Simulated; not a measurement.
## GaSb (F-43m): energy less the reference against strain, fitted and tested on a withheld row

The database entry behind the starting cell differs from later determinations by our own check (about 0.4 % long), so it need not match the best structure at ambient conditions.

System: GaSb (F-43m), 1 Ga and 1 Sb in the cell. From the study “GaSb (F-43m) under biaxial strain in the (111) plane”.

Method: DFT LDA, scalar-relativistic, plane waves, PAW; PAW set soft_1. Settings shared by all rows: cutoff 420 eV, 12×12×12 k-mesh, Gaussian occupations. At strain (%) 3 and 4 the gap on the mesh is under 0.05 eV, where mesh and smearing no longer suit, so these members are left out. Spin-orbit coupling is left out, which can matter for the heavy elements here. The PAW files were made for PBE; the program adapts parts of them to the functional of the run, but their partial waves stay those of PBE, an approximation that was not tested in this session. Only the zone centre was solved, so an instability at another wavevector cannot show here. The k mesh is shifted off Γ, so the gap on the mesh misses a band edge that lies there.

Stress is positive in compression; energies are extrapolated to zero smearing, and E0 is that at rest; members with a gap under 0.05 eV are left out; the edges not held and the atoms are relaxed in each cell; all runs use 12×12×12 k points and Gaussian smearing of 0.015 eV.

The table, with one value held back:

| strain (%) | energy less the reference (meV/atom) |
| --- | --- |
| -4 | 38.35 |
| -3 | 21.13 |
| -2 | 9.20 |
| -1 | 2.26 |
| 0 | 0.00 |
| 1 | 2.12 |
| 2 | ? |

Fit the rows given and predict the energy less the reference at strain = 2 %.

**Law.** Counted from rest, the energy starts with the square of the strain, and a cubic term holds the first anharmonic part. In symbols, E = c2 x² + c3 x³, x in %, with energy less the reference in meV/atom.

**Fit.** Least squares on 5 rows gives c2 = 2.1983 and c3 = -0.049704.

| strain (%) | computed | fit | computed − fit |
| --- | --- | --- | --- |
| -4 | 38.35 | 38.354 | -0.004 |
| -3 | 21.13 | 21.127 | 0.003 |
| -2 | 9.20 | 9.191 | 0.009 |
| -1 | 2.26 | 2.248 | 0.012 |
| 1 | 2.12 | 2.149 | -0.029 |

The cubic term is negative, so stretching costs less than compression of the same size.

**Prediction.** At strain = 2 % the law predicts 8.396 meV/atom. The computed value is 8.31 meV/atom, 0.086 below the prediction. The row lies beyond the fitted rows, so this is an extrapolation. The miss is 5.8 times the rms residual of the fit, 0.015.

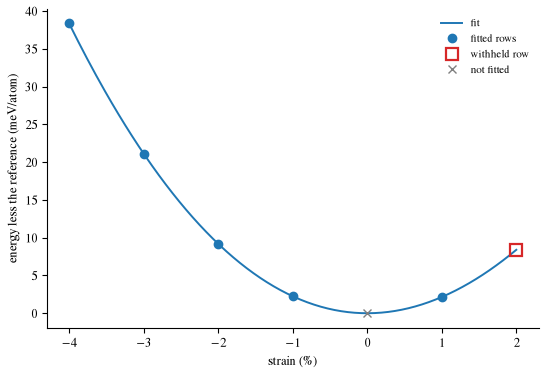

The rows, the fitted law and the withheld row.

Wall times in the study that this comes from, which may hold more runs than are used here (LDA, GaSb, 2 atoms, k-mesh 12×12×12, cutoff 420 eV), all on 4 threads of Arm Neoverse V1, shared host:

| run | runs | wall time |
| --- | --- | --- |
| cell relaxation | 8 | 9.3 to 25 s each |
| DFPT phonons | 7 | 38 to 42 s each |

[Hosts, paths, dates, database ids (printed as entryN), source tags and the programs' standing remarks are cut or masked in the printed files.]
